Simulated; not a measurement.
# CH3+ (singlet): one geometry, many settings at distance C1–H4 = 1.365 Å

What do other methods and options give for CH3+ (singlet) at this geometry, and how long do they take?

The runs use an electronic-structure code, Gaussian basis; the settings change from run to run.

13 further runs of the same task are left out: 6 that didn't finish, 7 set aside as unsound or not needed.

### Step 1. The system

The geometry derives from a PBE0/def2-TZVP stationary point (not a proven minimum). One bond is set to the value named and the two fragments are kept rigid.

4 atoms, charge 1, spin multiplicity 1.

Atoms are counted from 1 here; the program's logs count them from 0.

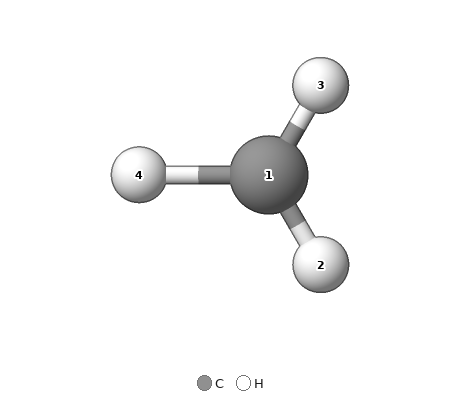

The geometry (carbon grey, hydrogen white); atoms are numbered from 1 in the order of the file.

### Step 2. CCSD/cc-pVDZ

The input, in.yaml:

```yaml
crystal:
  periodic: [false, false, false]
  atoms:
    - {symbol: C, position_ang: [0.008908, 0.015893, -0.000051]}
    - {symbol: H, position_ang: [1.102060, 0.029790, -0.000284]}
    - {symbol: H, position_ang: [-0.549704, 0.955637, -0.002853]}
    - {symbol: H, position_ang: [-0.658508, -1.174807, 0.003740]}
basis:
  gaussian: {orbitals: cc-pVDZ}
total_charge: 1
magnetization: {spin_polarized: true, initial_magnetization: 0}
hamiltonian: {xc: {name: PBE0}}
correlation: {method: ccsd, electrons: outside_noble_gas}
```

On the command line:

```bash
> dft run in.yaml --threads 1 --pin off --events-out ev --progress --plain --max-ram 2393MiB
```

Output:

```text
Functional definition: PBE0
  name "PBE0"
  cite "Adamo & Barone, J. Chem. Phys. 110, 6158 (1999) doi:10.1063/1.478522"
  cite "Perdew, Burke & Ernzerhof, Phys. Rev. Lett. 77, 3865 (1996) doi:10.1103/PhysRevLett.77.3865"
  parent pbe
  parameter a = 0.25
  parameter kappa = 0.804
  parameter beta = 0.06672455060314922
  exchange = (1 - a)*pbe_x(kappa = kappa, mu = beta*pi^2/3) + a*exact_x
  correlation = pbe_c(beta = beta)
261 factors; integrals over basis functions are off by at most 1.3e-3 eV
mean field evaluation 1: about -1069.7490 eV, gradient 2.0e1 eV
mean field evaluation 2: about -1069.7455 eV, gradient 2.0e1 eV
mean field evaluation 4: about -1071.9311 eV, gradient 2.4e-1 eV
mean field evaluation 8: about -1071.9315 eV, gradient 1.0e-3 eV
mean field -1071.93146770 eV, -39.3927548567 hartree, gradient 2.4e-6 eV, S^2 0.000000; 0 other end points of the search recorded, 0 dependent functions left out
1 core orbitals not correlated: weight in the atoms' cores, before any rotation towards them, 1.000 or more for the frozen orbitals, at most 0.000 for the correlated occupied ones
reference -1066.66106270 eV, -39.1990710454 hartree; 3, 3 occupied and 25, 25 virtual orbitals, 261 factors
second order -3.04806947 eV of doubles, -0.05891695 eV of singles
cycle   1  -3.58255154 eV  change   -4.8e-1 eV  update   4.2e-2
cycle   2  -3.74507564 eV  change   -1.6e-1 eV  update   1.5e-2
cycle   3  -3.75222830 eV  change   -7.2e-3 eV  update   2.7e-3
cycle   4  -3.75239758 eV  change   -1.7e-4 eV  update   4.7e-4
cycle   5  -3.75230562 eV  change    9.2e-5 eV  update   1.5e-4
cycle   6  -3.75233284 eV  change   -2.7e-5 eV  update   4.1e-5
cycle   7  -3.75234131 eV  change   -8.5e-6 eV  update   1.0e-5
cycle   8  -3.75234041 eV  change    9.0e-7 eV  update   3.1e-6
Total energy: -1070.41340311 eV, -39.3369670120 hartree
```

Wall time 0.48 s (1 thread of Intel Xeon Platinum 8488C, shared host).

From the report: ⟨S²⟩ of the determinant 0.000 (pure singlet: 0.00); correlation -3.7523 eV; T1 0.007; largest double amplitude 0.06. The orbitals are Kohn-Sham ones, so correlation energy and T1 don't compare with those on Hartree-Fock orbitals.

### Step 3. CCSD on RHF/cc-pVTZ-DK

The input, in.yaml:

```yaml
crystal:
  periodic: [false, false, false]
  atoms:
    - {symbol: C, position_ang: [0.008908, 0.015893, -0.000051]}
    - {symbol: H, position_ang: [1.102060, 0.029790, -0.000284]}
    - {symbol: H, position_ang: [-0.549704, 0.955637, -0.002853]}
    - {symbol: H, position_ang: [-0.658508, -1.174807, 0.003740]}
basis:
  gaussian: {orbitals: cc-pVTZ-DK}
total_charge: 1
magnetization: {spin_polarized: false}
hamiltonian: {pseudopotentials: {relativity: scalar}}
correlation: {method: ccsd, electrons: all}
output: {forces: true}
```

Launched as before.

Output:

```text
Functional definition: HF
  name "HF"
  cite "Fock, Z. Phys. 61, 126 (1930) doi:10.1007/BF01340294"
  parent pbe
  exchange = exact_x
  correlation = 0
394 factors; integrals over basis functions are off by at most 1.2e-3 eV
mean field evaluation 1: about -1066.8450 eV, gradient 1.5e1 eV
mean field evaluation 2: about -1066.8439 eV, gradient 1.5e1 eV
mean field evaluation 4: about -1067.4240 eV, gradient 8.6e-1 eV
mean field evaluation 8: about -1067.4269 eV, gradient 1.2e-4 eV
mean field evaluation 16: about -1067.4269 eV, gradient 2.2e-6 eV
mean field -1067.42688146 eV, -39.2272143657 hartree, gradient 2.2e-6 eV, S^2 0.000000; 0 other end points of the search recorded, 0 dependent functions left out
reference -1067.42688146 eV, -39.2272143657 hartree; 4, 4 occupied and 68, 68 virtual orbitals, 394 factors
second order -4.05407978 eV of doubles, -0.00000000 eV of singles
cycle   1  -4.51828957 eV  change   -4.6e-1 eV  update   4.3e-2
cycle   2  -4.69325222 eV  change   -1.7e-1 eV  update   1.5e-2
cycle   3  -4.69935835 eV  change   -6.1e-3 eV  update   2.8e-3
cycle   4  -4.69925984 eV  change    9.9e-5 eV  update   6.3e-4
cycle   5  -4.69926656 eV  change   -6.7e-6 eV  update   1.4e-4
cycle   6  -4.69927611 eV  change   -9.5e-6 eV  update   3.4e-5
cycle   7  -4.69928056 eV  change   -4.4e-6 eV  update   1.1e-5
cycle   8  -4.69928421 eV  change   -3.7e-6 eV  update   2.5e-6
the calculation of the forces begins
Total energy: -1072.12616567 eV, -39.3999098752 hartree
Relativity: scalar
Atom 0 at     0.008908     0.015893    -0.000051 Å, force    -2.067618    -3.688720     0.011743 eV/Å
Atom 1 at     1.102060     0.029790    -0.000284 Å, force    -0.282459    -0.124992     0.000435 eV/Å
Atom 2 at    -0.549704     0.955637    -0.002853 Å, force     0.040780    -0.306174     0.000938 eV/Å
Atom 3 at    -0.658508    -1.174807     0.003740 Å, force     2.309298     4.119886    -0.013116 eV/Å
Dipole moment:    -0.024118    -0.043028     0.000137 e Å
```

Wall time 1.6 s (1 thread of Intel Xeon Platinum 8488C, shared host).

From the report: correlation -4.6993 eV; T1 0.005; largest double amplitude 0.06.

### Step 4. MRCISD+Q(4,4)/6-31G*

The input, in.yaml:

```yaml
crystal:
  periodic: [false, false, false]
  atoms:
    - {symbol: C, position_ang: [0.008908, 0.015893, -0.000051]}
    - {symbol: H, position_ang: [1.102060, 0.029790, -0.000284]}
    - {symbol: H, position_ang: [-0.549704, 0.955637, -0.002853]}
    - {symbol: H, position_ang: [-0.658508, -1.174807, 0.003740]}
basis:
  gaussian: {orbitals: "6-31G*"}
total_charge: 1
correlation: {method: fic_mrcisd_q, electrons: valence, active_space: {window: {electrons: 4, orbitals: 4}}}
```

The command is unchanged.

Output:

```text
Functional definition: HF
  name "HF"
  cite "Fock, Z. Phys. 61, 126 (1930) doi:10.1007/BF01340294"
  parent pbe
  exchange = exact_x
  correlation = 0
238 factors; integrals over basis functions are off by at most 1.2e-3 eV
mean field evaluation 1: about -1066.1590 eV, gradient 1.2e1 eV
mean field evaluation 2: about -1066.1580 eV, gradient 1.2e1 eV
mean field evaluation 4: about -1066.5183 eV, gradient 6.8e-1 eV
mean field evaluation 8: about -1066.5199 eV, gradient 3.5e-7 eV
mean field -1066.51989050 eV, -39.1938830628 hartree, gradient 8.9e-6 eV, S^2 0.000000; 0 other end points of the search recorded, 0 dependent functions left out
reference -1066.51989050 eV, -39.1938830628 hartree; 4, 4 occupied and 17, 17 virtual orbitals, 238 factors
state -1067.71389252 eV, -39.2377618276 hartree
contracted CI cycle   1: correlation 0.00000000 eV, 0.0000000000 hartree, residual 1.29e1 eV
contracted CI cycle   2: correlation -2.03494003 eV, -0.0747826667 hartree, residual 2.52e0 eV
contracted CI cycle   3: correlation -2.11449511 eV, -0.0777062622 hartree, residual 6.22e-1 eV
contracted CI cycle   4: correlation -2.12000270 eV, -0.0779086623 hartree, residual 1.97e-1 eV
contracted CI cycle   5: correlation -2.12063623 eV, -0.0779319440 hartree, residual 7.89e-2 eV
contracted CI cycle   6: correlation -2.12074406 eV, -0.0779359067 hartree, residual 3.06e-2 eV
contracted CI cycle   7: correlation -2.12075962 eV, -0.0779364784 hartree, residual 1.27e-2 eV
contracted CI cycle   8: correlation -2.12076210 eV, -0.0779365695 hartree, residual 4.97e-3 eV
contracted CI cycle   9: correlation -2.12076244 eV, -0.0779365822 hartree, residual 1.78e-3 eV
contracted CI cycle  10: correlation -2.12076249 eV, -0.0779365839 hartree, residual 6.88e-4 eV
state -1067.71389252 eV, -39.2377618276 hartree; corrected -1069.90334082 eV, -39.3182225687 hartree
Total energy: -1069.90334082 eV, -39.3182225687 hartree
```

It took 0.3 s on 1 thread of Intel Xeon Platinum 8488C, shared host.

From the report: 36 determinants; active occupations 1.98, 1.96, 0.04, 0.02.

### Step 5. MP2 on RHF/6-31G*

in.yaml: that of step 4 with these lines changed.

```diff
@@ -10,2 +10,4 @@
 total_charge: 1
-correlation: {method: fic_mrcisd_q, electrons: valence, active_space: {window: {electrons: 4, orbitals: 4}}}
+magnetization: {spin_polarized: false}
+correlation: {method: mp2, electrons: valence}
+accuracy: high
```

The command is unchanged.

Output:

```text
Functional definition: HF
  name "HF"
  cite "Fock, Z. Phys. 61, 126 (1930) doi:10.1007/BF01340294"
  parent pbe
  exchange = exact_x
  correlation = 0
422 factors; integrals over basis functions are off by at most 5.7e-9 eV
mean field evaluation 1: about -1066.1590 eV, gradient 1.2e1 eV
mean field evaluation 2: about -1066.1579 eV, gradient 1.2e1 eV
mean field evaluation 4: about -1066.5183 eV, gradient 6.8e-1 eV
mean field evaluation 8: about -1066.5199 eV, gradient 6.2e-8 eV
mean field -1066.51986906 eV, -39.1938822746 hartree, gradient 2.2e-8 eV, S^2 0.000000; 0 other end points of the search recorded, 0 dependent functions left out
1 core orbitals not correlated: weight in the atoms' cores, before any rotation towards them, 1.000 or more for the frozen orbitals, at most 0.000 for the correlated occupied ones
reference -1066.51986906 eV, -39.1938822746 hartree; 3, 3 occupied and 17, 17 virtual orbitals, 422 factors
second order -2.71005883 eV of doubles, -0.00000000 eV of singles
Total energy: -1069.22992789 eV, -39.2934750999 hartree
```

Run time: 0.12 s. Hardware: 1 thread of Intel Xeon Platinum 8488C, shared host.

### Step 6. CASSCF(4,8)/cc-pVDZ

in.yaml: that of step 5 with these lines changed.

```diff
@@ -8,6 +8,5 @@
 basis:
-  gaussian: {orbitals: "6-31G*"}
+  gaussian: {orbitals: cc-pVDZ}
 total_charge: 1
-magnetization: {spin_polarized: false}
-correlation: {method: mp2, electrons: valence}
-accuracy: high
+correlation: {active_space: {window: {electrons: 4, orbitals: 8}}}
+output: {forces: true}
```

Same command.

Output:

```text
Functional definition: HF
  name "HF"
  cite "Fock, Z. Phys. 61, 126 (1930) doi:10.1007/BF01340294"
  parent pbe
  exchange = exact_x
  correlation = 0
261 factors; integrals over basis functions are off by at most 1.3e-3 eV
mean field evaluation 1: about -1066.2959 eV, gradient 1.2e1 eV
mean field evaluation 2: about -1066.2951 eV, gradient 1.2e1 eV
mean field evaluation 4: about -1066.7405 eV, gradient 6.9e-1 eV
mean field evaluation 8: about -1066.7424 eV, gradient 7.4e-7 eV
mean field -1066.74244245 eV, -39.2020616961 hartree, gradient 1.1e-6 eV, S^2 0.000000; 0 other end points of the search recorded, 0 dependent functions left out
reference -1066.74244245 eV, -39.2020616961 hartree; 4, 4 occupied and 25, 25 virtual orbitals, 261 factors
state -1068.62056890 eV, -39.2710815700 hartree
the calculation of the forces begins
WARN: the results are in doubt because the forces break the atoms' symmetry
Total energy: -1068.62056890 eV, -39.2710815700 hartree
Atom 0 at     0.008908     0.015893    -0.000051 Å, force    -1.652566    -4.121903     0.013007 eV/Å
Atom 1 at     1.102060     0.029790    -0.000284 Å, force    -0.151800    -0.111364     0.000370 eV/Å
Atom 2 at    -0.549704     0.955637    -0.002853 Å, force    -0.358691     0.297336    -0.000855 eV/Å
Atom 3 at    -0.658508    -1.174807     0.003740 Å, force     2.163058     3.935931    -0.012522 eV/Å
Dipole moment:    -0.028627    -0.043145     0.000138 e Å
In doubt: the forces break the atoms' symmetry
```

Wall time 2.4 s (1 thread of Intel Xeon Platinum 8488C, shared host).

From the report: 784 determinants; active occupations 1.97, 1.95, 0.04, 0.02, 0.01, 0.00, 0.00, 0.00. Mind the lines of doubt at the end of the log.

### Step 7. FCI/6-31G

in.yaml: that of step 6 with these lines changed.

```diff
@@ -8,5 +8,4 @@
 basis:
-  gaussian: {orbitals: cc-pVDZ}
+  gaussian: {orbitals: 6-31G}
 total_charge: 1
-correlation: {active_space: {window: {electrons: 4, orbitals: 8}}}
-output: {forces: true}
+correlation: {method: fci, electrons: valence}
```

Same command.

Output:

```text
Functional definition: HF
  name "HF"
  cite "Fock, Z. Phys. 61, 126 (1930) doi:10.1007/BF01340294"
  parent pbe
  exchange = exact_x
  correlation = 0
338 factors; integrals over basis functions are off by at most 1.9e-7 eV
mean field evaluation 1: about -1065.8405 eV, gradient 1.0e1 eV
mean field evaluation 2: about -1065.8360 eV, gradient 1.0e1 eV
mean field evaluation 4: about -1066.1425 eV, gradient 5.9e-1 eV
mean field evaluation 8: about -1066.1438 eV, gradient 2.6e-7 eV
mean field -1066.14379068 eV, -39.1800616494 hartree, gradient 6.8e-6 eV, S^2 0.000000; 0 other end points of the search recorded, 0 dependent functions left out
1 core orbitals not correlated: weight in the atoms' cores, before any rotation towards them, 1.000 or more for the frozen orbitals, at most 0.000 for the correlated occupied ones
reference -1066.14379068 eV, -39.1800616494 hartree; 3, 3 occupied and 11, 11 virtual orbitals, 338 factors
state -1068.65410080 eV, -39.2723138446 hartree
Total energy: -1068.65410080 eV, -39.2723138446 hartree
```

Run time: 0.48 s. Hardware: 1 thread of Intel Xeon Platinum 8488C, shared host.

From the report: 35,664 determinants, symmetry A1.

### Step 8. The runs in one table

Where basis and cores are those of an earlier FCI/cc-pVDZ run (-1070.5014 eV), and the state is the same kind, the miss against it is given. † marks a result that the program doubts.

```
                                  level         correlated  functions  energy (eV)  from FCI (meV)    time
        CCSD/cc-pVDZ (on PBE0 orbitals)  outside noble gas         29   -1070.4134            88.0  0.48 s
CCSD on RHF/cc-pVTZ-DK (relativity set)                all         72   -1072.1262                   1.6 s
                   MRCISD+Q(4,4)/6-31G*            valence         21   -1069.9033                   0.3 s
                      MP2 on RHF/6-31G*            valence         21   -1069.2299                  0.12 s
                  CASSCF(4,8)/cc-pVDZ †                            29   -1068.6206          1880.8   2.4 s
                              FCI/6-31G            valence         15   -1068.6541                  0.48 s
```

### Step 9. Results

```
quantity                         value
    runs                             6
quickest     MP2 on RHF/6-31G*, 0.12 s
 slowest  CASSCF(4,8)/cc-pVDZ †, 2.4 s
```

Total energies in different bases, with other cores or another treatment of relativity can't be set against each other. CASSCF(4,8)/cc-pVDZ † took 20 times as long as MP2 on RHF/6-31G*; the jobs differ in more than the method. Hartree-Fock, CASSCF and CASCI lack dynamic correlation by design. Cores frozen from Kohn-Sham orbitals shift the total energy.
